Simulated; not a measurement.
# Au on the Ge site in Ge₃N₄: how the atoms around it move

Au on the Ge site in Ge₃N₄, a crystal with space group P6₃/m: neutral, in a supercell of 56 atoms whose total spin moment was set to 1 μB. The atoms were relaxed with PBEsol.

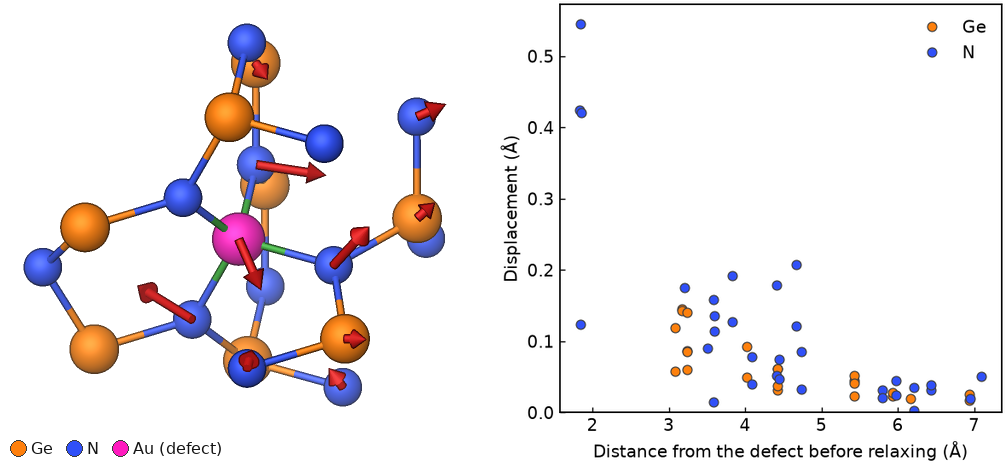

Left: the surroundings of the defect before relaxing, with arrows 3 times as long as the displacements. Right: how far each other atom moves.

The nearest neighbours of the Au atom are four N. Their distance from it grows from 1.84 to 2.05 Å on average. They don't all do so alike: afterwards they lie between 1.94 and 2.14 Å away. Most of their motion is sideways. Au itself leaves the site's centre by 0.33 Å. The largest displacement of another atom is 0.55 Å; beyond 4.0 Å, half the shortest distance between a defect and its periodic image, no atom moves by more than 0.21 Å.

Measured cost: 5.1 min on 4 threads of Arm Neoverse V1, shared host (relaxation of atoms, PBEsol, spin-polarised, Ge23AuN32, 56 atoms, k-mesh 1×1×1, cutoff 420 eV).
